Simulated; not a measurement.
**SiBrOF: single-point calculation**

SiBrOF, computed with RHF-CCSD(T), frozen core/def2-TZVPP.

The geometry is a minimum found at another level. The geometry comes from this level: PBE0-D4/def2-TZVP.

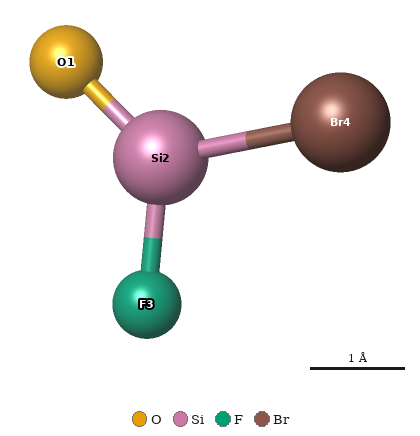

**Figure 1.** The input geometry (ball-and-stick view, seen at a tilt; atoms are numbered from 1 in the order of the input). Bond lengths as drawn: Br–Si 2.16 Å, F–Si 1.57 Å and O–Si 1.50 Å.

Key numbers

- outcome: converged
- total energy: −82634.2621 eV
- mean-field energy: −82609.7922 eV
- CCSD correlation: −23.5740 eV
- (T) correction: −0.8959 eV
- T1 diagnostic: 0.014
- SCF solution under orbital rotations: stable
- hardware: 2 threads of Arm Neoverse V2, 23 GiB of memory available, shared host
- wall time: 18 s (CPU time 35 s)
- peak memory: 0.76 GiB

Input file
```yaml
crystal:
  periodic: [false, false, false]
  atoms:
    - {symbol: O, position_ang: [1.166050, 0.735228, 0.979165]}
    - {symbol: Si, position_ang: [0.168563, -0.006951, 0.132731]}
    - {symbol: F, position_ang: [0.087210, -1.564328, -0.052839]}
    - {symbol: Br, position_ang: [-1.421823, 0.836051, -1.059056]}
basis:
  gaussian: {orbitals: def2-TZVPP}
correlation: {method: ccsd_t}
```

Launched with:
```bash
dft run in.yaml --threads 2 --pin off --events-out ev --progress --plain --max-ram 4352MiB
```

The program's output
```
Functional definition: HF
  name "HF"
  cite "Fock, Z. Phys. 61, 126 (1930) doi:10.1007/BF01340294"
  parent pbe
  exchange = exact_x
  correlation = 0
988 factors; integrals over basis functions are off by at most 1.1e-3 eV
mean field evaluation 1: about -82604.7121 eV, gradient 5.1e1 eV
mean field evaluation 2: about -82604.9206 eV, gradient 5.2e1 eV
mean field evaluation 4: about -82609.7081 eV, gradient 4.1e0 eV
mean field evaluation 8: about -82609.7909 eV, gradient 3.8e-1 eV
mean field evaluation 16: about -82609.7922 eV, gradient 1.7e-6 eV
mean field -82609.79221807 eV, -3035.8538690857 hartree, gradient 1.7e-6 eV, S^2 0.000000; 0 other end points of the search recorded, 0 dependent functions left out
16 core orbitals not correlated: weight in the atoms' cores, before any rotation towards them, 1.000 or more for the frozen orbitals, at most 0.000 for the correlated occupied ones
reference -82609.79221807 eV, -3035.8538690857 hartree; 17, 17 occupied and 119, 119 virtual orbitals, 988 factors
second order -23.58170187 eV of doubles, -0.00000000 eV of singles
cycle   1  -22.90148121 eV  change    6.8e-1 eV  update   1.2e-1
cycle   2  -23.44555203 eV  change   -5.4e-1 eV  update   4.4e-2
cycle   3  -23.59453669 eV  change   -1.5e-1 eV  update   2.1e-2
cycle   4  -23.57959631 eV  change    1.5e-2 eV  update   6.2e-3
cycle   5  -23.57232186 eV  change    7.3e-3 eV  update   2.4e-3
cycle   6  -23.57425863 eV  change   -1.9e-3 eV  update   8.4e-4
cycle   7  -23.57409987 eV  change    1.6e-4 eV  update   3.1e-4
cycle   8  -23.57390832 eV  change    1.9e-4 eV  update   1.0e-4
cycle   9  -23.57396367 eV  change   -5.5e-5 eV  update   3.8e-5
cycle  10  -23.57397468 eV  change   -1.1e-5 eV  update   1.1e-5
```

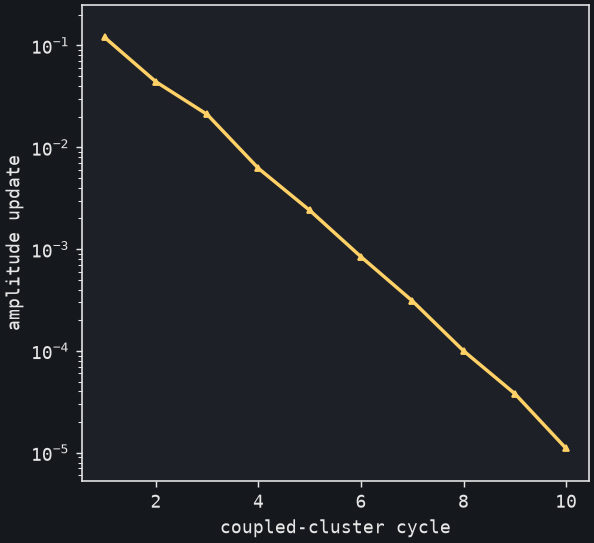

**Figure 2.** Convergence of the coupled-cluster equations: amplitude update against the coupled-cluster cycle. The residual falls at every step.

```
perturbative correction -0.89586347 eV, -0.0329223751 hartree
Total energy: -82634.26205621 eV, -3036.7531190511 hartree
```
